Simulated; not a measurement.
# V_O(1) in SnP₂O₇ by PBEsol and r²SCAN

An O vacancy (V_O(1)) in SnP₂O₇ (P1̄), in a supercell of 80 atoms, run with PBEsol and with r²SCAN, both on PBEsol geometries, the first with 2 × 2 × 2 k-points, the second with 1 × 1 × 1 k-points. Chemical potentials are those of the pure elements in each functional. For O this is the O-rich limit, where the defect costs the most; other conditions shift all charge states alike. Each panel has its own valence edge at zero. The table lists the levels that lie inside the gap in both.

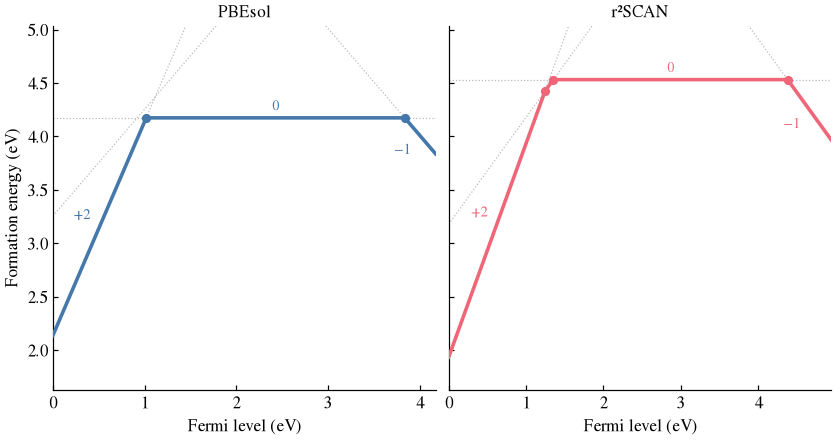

| level above the valence edge (eV) | PBEsol | r²SCAN |
| --- | --- | --- |
| ε(+2/+1) | 1.12 | 1.24 |
| ε(+2/0) | 1.02 | 1.30 |
| ε(+1/0) | 0.92 | 1.35 |
| ε(0/−1) | 3.84 | 4.38 |
| gap | 4.17 | 4.95 |

The gap opens from 4.17 eV in PBEsol to 4.95 eV in r²SCAN. Through the gap the lowest state goes +2 → 0 → −1 in PBEsol and +2 → +1 → 0 → −1 in r²SCAN. Of the levels inside both gaps, counted from each one's valence edge, ε(0/−1) moves the most, up by 0.54 eV. Under these conditions the neutral defect costs 4.17 eV in PBEsol and 4.53 eV in r²SCAN. The k-points differ too, so differences of a tenth of an eV needn't come from the functional. Charge states from +2 to −1 were run. Dotted lines continue the other charge states. Whether SnP₂O₇ takes this structure at room conditions isn't tested here.

Values given without a source come from calculations.

Wall times in the study that this comes from, which may hold more runs than are used here, all on 4 threads of Arm Neoverse V2, shared host:

| run | level | formula | atoms | charge | k-mesh | cutoff | runs | wall time |
| --- | --- | --- | --- | --- | --- | --- | --- | --- |
| relaxation of atoms | PBEsol, spin-polarised | Sn8P16O55 | 79 | -1 to +1 | 1×1×1 | 420 eV | 2 | 7 to 7.7 min each |
| relaxation of atoms | PBEsol | Sn8P16O55 | 79 | 0 to +2 | 1×1×1 | 420 eV | 2 | 2.9 to 5 min each |
| relaxation of atoms | PBEsol | SnP2O7 | 80 | 0 | 1×1×1 | 420 eV | 1 | 32 s |
| SCF and bands | PBEsol | SnP2O7 | 20 | 0 | 6×5×4 | 420 eV | 2 | 2.4 min each |
| SCF and fields at the nuclei, from a saved state | PBEsol, spin-polarised | Sn8P16O55 | 79 | -1 to +1 | 2×2×2 | 420 eV | 2 | 4.8 to 5.4 min each |
| SCF, from a saved state | PBEsol | Sn8P16O55 | 79 | 0 to +2 | 2×2×2 | 420 eV | 5 | 2.2 to 2.4 min each |
| SCF | PBEsol | SnP2O7 | 80 | 0 | 2×2×2 | 420 eV | 1 | 1.7 min |
| place-levels (post-processing) | PBEsol | Sn8P16O55 | 79 | 0 | – | – | 1 | 0.47 s |
| SCF and fields at the nuclei | r2SCAN, spin-polarised | Sn8P16O55 | 79 | -1 to +1 | 1×1×1 | 500 eV | 2 | 2.5 to 2.7 min each |
| SCF | r2SCAN | Sn8P16O55 | 79 | 0 to +2 | 1×1×1 | 500 eV | 2 | 62 to 70 s each |
| SCF | r2SCAN | SnP2O7 | 80 | 0 | 1×1×1 | 500 eV | 1 | 41 s |
| SCF and bands | r2SCAN | SnP2O7 | 20 | 0 | 6×5×4 | 500 eV | 1 | 3.8 min |
| place-levels (post-processing) | r2SCAN | Sn8P16O55 | 79 | 0 | – | – | 1 | 0.28 s |

Each time is that of one step. Some steps read the files of earlier runs, which need not all be listed here.
